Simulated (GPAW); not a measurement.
# X-ray absorption near the Y L₃ edge of YTe: what the core hole does

YTe in the cubic space group Fm3̄m, with a = 6.080 Å. Nearest to the absorbing atom are six Te at 3.04 Å. GPAW gave the spectrum, with LDA and dipole transitions into the empty bands. The lines are broadened by a Gaussian of 1.5 eV full width that widens to 3.5 eV at 25 eV.

Both curves are for the same site and scaled to the same mean over the first 20 eV, so a change of the whole doesn't show. Each counts energy from its own Fermi level.

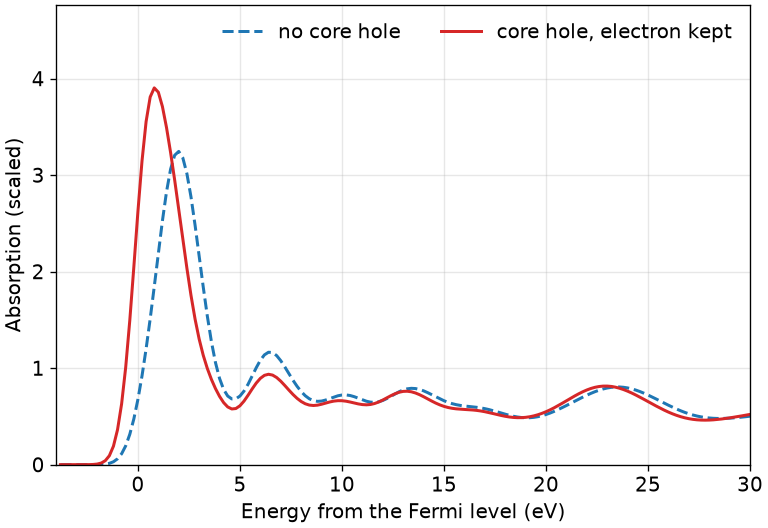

Point by point the curves differ by up to 60 % of the greatest height. A strong maximum moves from 2.0 to 0.8 eV. The L₂ edge, which follows at higher energy, isn't included. Only 6.1 Å part a hole from its images, so a larger cell could change the shape somewhat. At the upper end the intensity may be too low, as the partial waves used there are incomplete.

Values given without a source come from calculations.

Wall times of the underlying runs (GPAW, LDA, YTe, cutoff 500 eV), all on 4 MPI ranks of Arm Neoverse V1, shared host:

| run | atoms | k-mesh | spectrum's k-mesh | empty bands | core hole | wall time |
| --- | --- | --- | --- | --- | --- | --- |
| SCF | 2 | 7×7×7 | – | – | – | 6.4 s |
| core-level spectrum | 2 | 10×10×10 | 9×9×9 | 42 | – | 76 s |
| core-level spectrum | 8 | 4×4×4 | 5×5×5 | 156 | XCH | 2 min |
